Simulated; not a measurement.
# Run report: C$_{8}$H$_{21}$N$_{3}$Si, single-point calculation

- system: C$_{8}$H$_{21}$N$_{3}$Si (Si(vinyl)(NHEt)3), multiplicity 3
- method: UKS r2SCAN-D4/def2-SVP

The geometry comes from this level: r2SCAN-D4/def2-SVP.

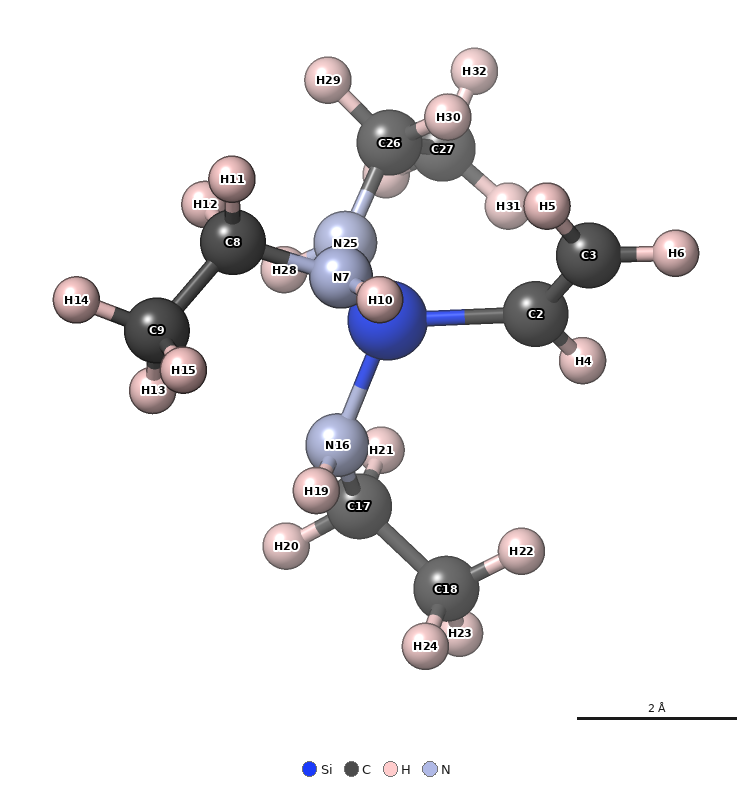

Figure 1. The input geometry (ball-and-stick view, seen at a tilt; atoms are numbered from 1 in the order of the input).

Key numbers:

| quantity | value |
| --- | --- |
| outcome | converged |
| total energy | −20963.8092 eV |
| mean-field energy | −20963.5332 eV |
| dispersion energy | −0.2760 eV |
| ⟨S²⟩ | 2.010 |
| SCF solution under orbital rotations | stable |
| HOMO (either spin) | −2.19 eV |
| LUMO (either spin) | −4.44 eV |
| hardware | 4 threads of Intel Xeon @ 2.50GHz, 180 GiB of memory available, shared host |
| wall time | 36 s (CPU time 2.2 min) |
| peak memory | 0.86 GiB |

Input file:
```yaml
crystal:
  periodic: [false, false, false]
  atoms:
    - {symbol: Si, position_ang: [0.301700, 0.112805, 0.175579]}
    - {symbol: C, position_ang: [0.266452, 0.056282, 2.049272]}
    - {symbol: C, position_ang: [1.311295, -0.291450, 2.819451]}
    - {symbol: H, position_ang: [-0.673905, 0.313784, 2.561964]}
    - {symbol: H, position_ang: [2.272928, -0.576004, 2.373404]}
    - {symbol: H, position_ang: [1.257491, -0.317515, 3.915272]}
    - {symbol: N, position_ang: [1.976284, 0.204892, -0.258933]}
    - {symbol: C, position_ang: [2.487340, -0.088287, -1.587492]}
    - {symbol: C, position_ang: [2.510289, 1.110672, -2.533786]}
    - {symbol: H, position_ang: [2.592429, 0.790356, 0.299444]}
    - {symbol: H, position_ang: [3.502562, -0.523103, -1.512381]}
    - {symbol: H, position_ang: [1.849296, -0.881276, -2.016515]}
    - {symbol: H, position_ang: [1.490516, 1.503392, -2.676861]}
    - {symbol: H, position_ang: [2.917893, 0.838220, -3.521640]}
    - {symbol: H, position_ang: [3.133708, 1.924815, -2.126517]}
    - {symbol: N, position_ang: [-0.581834, 1.437893, -0.527236]}
    - {symbol: C, position_ang: [-2.006492, 1.683441, -0.380455]}
    - {symbol: C, position_ang: [-2.358115, 2.692683, 0.709939]}
    - {symbol: H, position_ang: [-0.046453, 2.278963, -0.730750]}
    - {symbol: H, position_ang: [-2.439206, 2.024698, -1.342497]}
    - {symbol: H, position_ang: [-2.492136, 0.715673, -0.161735]}
    - {symbol: H, position_ang: [-1.993530, 2.354699, 1.693341]}
    - {symbol: H, position_ang: [-3.447432, 2.848667, 0.778048]}
    - {symbol: H, position_ang: [-1.893159, 3.671437, 0.502621]}
    - {symbol: N, position_ang: [-0.477912, -1.292391, -0.457533]}
    - {symbol: C, position_ang: [-0.439508, -2.636352, 0.087014]}
    - {symbol: C, position_ang: [-1.786276, -3.102857, 0.629424]}
    - {symbol: H, position_ang: [-1.055642, -1.185434, -1.287554]}
    - {symbol: H, position_ang: [-0.075856, -3.358007, -0.671902]}
    - {symbol: H, position_ang: [0.308772, -2.654143, 0.897966]}
    - {symbol: H, position_ang: [-2.126404, -2.438862, 1.440522]}
    - {symbol: H, position_ang: [-1.730113, -4.131414, 1.021951]}
    - {symbol: H, position_ang: [-2.554974, -3.086257, -0.161453]}
basis:
  gaussian: {orbitals: def2-SVP, initial_orbitals: start.molden}
magnetization: {spin_polarized: true, initial_magnetization: 2}
hamiltonian: {xc: r2scan, dispersion: d4}
scf: {omitted_lower_state_checks: [starts]}
output: {orbitals: {seedname: orbitals}}
```

Launched with:
```bash
dft run in.yaml --threads 4 --pin off --events-out ev --progress --plain --max-ram 6963MiB
```

The program's output:
```
Functional definition: r2SCAN
  name "r2SCAN"
  cite "Furness, Kaplan, Ning, Perdew & Sun, J. Phys. Chem. Lett. 11, 8208 (2020) doi:10.1021/acs.jpclett.0c02405"
  cite "Furness, Kaplan, Ning, Perdew & Sun, J. Phys. Chem. Lett. 11, 9248 (2020) doi:10.1021/acs.jpclett.0c03077"
  parent r2scan
  parameter k0 = 0.174
  parameter k1 = 0.065
  parameter a1 = 4.9479
  exchange = r2scan_x(k0 = k0, k1 = k1, a1 = a1)
  correlation = r2scan_c
these checks for a lower state are left out or cut short: starts
3194 factors; their error is unknown
mean field evaluation 1: about -20963.6113 eV, gradient 3.9e0 eV
mean field evaluation 2: about -20963.7026 eV, gradient 2.4e-1 eV
mean field evaluation 4: about -20963.5331 eV, gradient 1.2e-2 eV
mean field evaluation 8: about -20963.5331 eV, gradient 2.3e-5 eV
mean field -20963.53313908 eV, -770.3956332682 hartree, gradient 2.3e-5 eV, S^2 2.010115; 0 other end points of the search recorded, 0 dependent functions left out
reference -20963.53315892 eV, -770.3956339970 hartree; 53, 51 occupied and 224, 226 virtual orbitals, 3194 factors
Total energy: -20963.80918376 eV, -770.4057777228 hartree
Checks for a lower state left out: starts
```

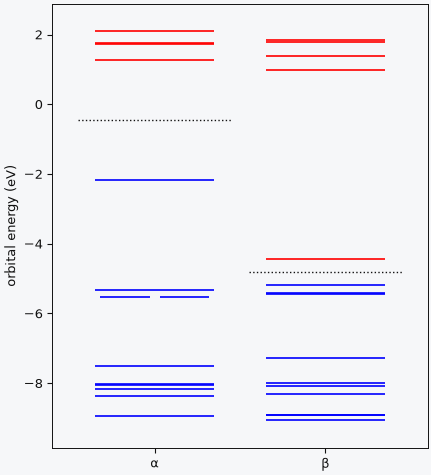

Figure 2. Orbital energies near the frontier for α and β spins; the dotted line parts filled from empty levels, and levels within 0.02 eV of each other stand side by side. α: highest filled −2.19 eV, lowest empty 1.28 eV, 3.47 eV apart; β: highest filled −5.18 eV, lowest empty −4.44 eV, 0.74 eV apart.
